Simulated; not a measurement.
## SiNH3O2: single-point calculation

The run: single-point calculation of SiNH3O2. Method and program: RKS PBE-D4/def2-TZVPP.

The geometry comes from this level: PBE0-D4/def2-TZVP.

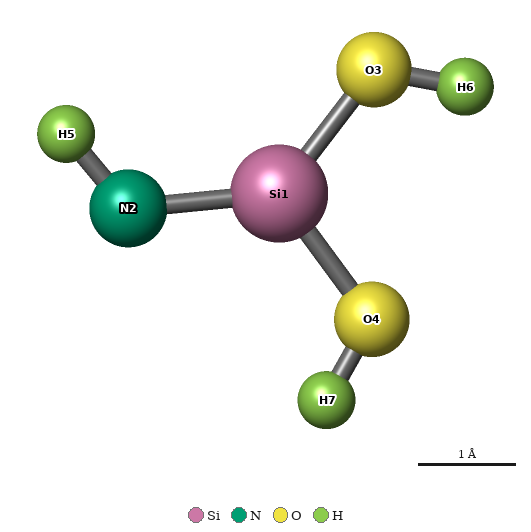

Fig. 1: The structure as given in the input (ball-and-stick view, seen on its broad side; atoms are numbered from 1 in the order of the input). Bond lengths as drawn: H–N 1.01 Å, H–O 0.96 Å, N–Si 1.58 Å and O–Si 1.62 Å.

**The input**
```yaml
crystal:
  periodic: [false, false, false]
  atoms:
    - {symbol: Si, position_ang: [-0.966303, 1.030043, 0.159392]}
    - {symbol: N, position_ang: [-1.224007, 1.472083, -1.331606]}
    - {symbol: O, position_ang: [0.056286, 1.545209, 1.304057]}
    - {symbol: O, position_ang: [-1.821776, -0.175370, 0.830320]}
    - {symbol: H, position_ang: [-0.724958, 2.211677, -1.799605]}
    - {symbol: H, position_ang: [0.016109, 1.099161, 2.154123]}
    - {symbol: H, position_ang: [-2.472643, -0.571037, 0.244078]}
basis:
  gaussian: {orbitals: def2-TZVPP}
hamiltonian: {xc: pbe, dispersion: d4}
```

Launch command:
```bash
dft run in.yaml --threads 8 --pin off --events-out ev --progress --plain --max-ram 19148MiB
```

**The program's output**
```
Functional definition: PBE
  name "PBE"
  cite "Perdew, Burke & Ernzerhof, Phys. Rev. Lett. 77, 3865 (1996) doi:10.1103/PhysRevLett.77.3865"
  parent pbe
  parameter kappa = 0.804
  parameter beta = 0.06672455060314922
  exchange = pbe_x(kappa = kappa, mu = beta*pi^2/3)
  correlation = pbe_c(beta = beta)
922 factors; their error is unknown
mean field evaluation 1: about -13483.7231 eV, gradient 1.1e2 eV
mean field evaluation 2: about -13399.2848 eV, gradient 1.9e2 eV
mean field evaluation 4: about -13503.8522 eV, gradient 3.1e1 eV
mean field evaluation 8: about -13505.3798 eV, gradient 1.5e-1 eV
mean field evaluation 16: about -13505.3609 eV, gradient 2.5e-4 eV
mean field -13505.36085218 eV, -496.3128570554 hartree, gradient 5.1e-5 eV, S^2 0.000000; 0 other end points of the search recorded, 0 dependent functions left out
reference -13505.36088691 eV, -496.3128583315 hartree; 20, 20 occupied and 157, 157 virtual orbitals, 922 factors
Total energy: -13505.48777126 eV, -496.3175212453 hartree
```

**Results in brief**

| quantity | value |
| --- | --- |
| outcome | converged |
| total energy | −13505.4878 eV |
| mean-field energy | −13505.3609 eV |
| dispersion energy | −0.1269 eV |
| SCF solution under orbital rotations | stable |
| hardware | 8 threads of Intel Xeon @ 2.50GHz, 31 GiB of memory available, shared host |
| wall time | 0.8 s (CPU time 4.5 s) |
| peak memory | 0.55 GiB |
